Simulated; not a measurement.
## Ir (Fm-3m, 1 atom in the cell): heat capacity C_V against temperature, fitted and tested on a withheld row

The database entry behind the starting cell differs from later determinations by our own check (0.1 to 0.3 % short, probably kX units), so it need not match the best structure at ambient conditions.

System: Ir (Fm-3m, 1 atom in the cell), 1 Ir in the cell. Cell as run: a = 2.708, b = 2.708, c = 2.708 Å, angles 60.0, 60.0, 60.0°, 1 atoms. From the study “Ir (Fm-3m, 1 atom in the cell): phonons and vibrational spectra”.

Method: DFT PBEsol, scalar-relativistic, plane waves, PAW. Settings shared by all rows: cutoff 420 eV, 24×24×24 k-mesh, 4×4×4 q-mesh, Methfessel-Paxton occupations, smearing width 0.2 eV. Spin-orbit coupling is left out, which can matter for the heavy elements here. These are harmonic frequencies at zero temperature: anharmonic shifts, linewidths and thermal expansion are left out.

Harmonic thermodynamic functions per atom, from the density of states. Interpolated from a 4×4×4 q mesh.

Computed values, one withheld:

```csv
temperature (K),heat capacity C_V (J/mol-atom/K)
0,0.00
50,7.30
100,17.33
200,22.66
300,23.89
400,24.34
500,?
600,24.67
700,24.74
800,24.79
900,24.82
1000,24.84
```

Q: Choose a law, fit it, and give the withheld heat capacity C_V (temperature = 500 K).

**Law.** At high temperature the harmonic heat capacity approaches 3R as C_V = 3R (1 − Θ²/20T² + b/T⁴), a parabola in 1/T², with Θ the second-moment Debye temperature. Only rows above 0.85 × 3R are used. In symbols, C_V = c0 + c1 w + c2 w², w = 10⁴/T², with heat capacity C_V in J/mol-atom/K.

**Fit.** Least squares on 8 rows gives c0 = 24.9384, c1 = -9.7065 and c2 = 2.3729.

```csv
temperature (K),w,computed,fit,computed − fit
200,0.25,22.66,22.660,0.000
300,0.11111,23.89,23.889,0.001
400,0.0625,24.34,24.341,-0.001
600,0.027778,24.67,24.671,-0.001
700,0.020408,24.74,24.741,-0.001
800,0.015625,24.79,24.787,0.003
900,0.012346,24.82,24.819,0.001
1000,0.01,24.84,24.842,-0.002
```

The intercept, 24.94, stands against 3R = 24.94 J/(mol K). From the linear term, Θ = √(−20 × 10⁴ c1 / c0) = 279 K.

**Prediction.** At temperature = 500 K, w = 0.04, so the law predicts 24.554 J/mol-atom/K. The computed value is 24.56 J/mol-atom/K, within one unit of its last digit of the prediction. The row lies between fitted rows, so this is an interpolation. The miss is of the size of the rounding of the printed values.

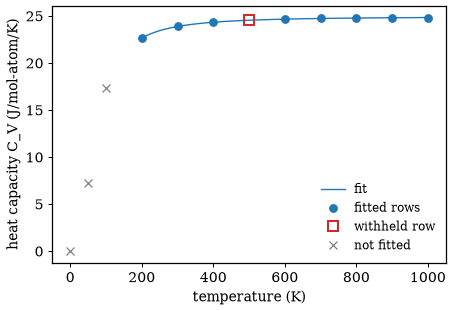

The rows, the fitted law and the withheld row.

Cost of the run (DFPT phonons, PBEsol, Ir, 1 atom, k-mesh 24×24×24, cutoff 420 eV, q-mesh 4×4×4): 4.3 min of wall time on 4 threads of Arm Neoverse V2, shared host.

[Logs are printed without paths, hosts, clocks, repeated set-up lines and the standing remarks that a program may print on its own settings, such as how far it seeks lower states.]

[Hosts, paths, dates, database ids (printed as entryN), source tags and the programs' standing remarks are cut or masked in the printed files.]
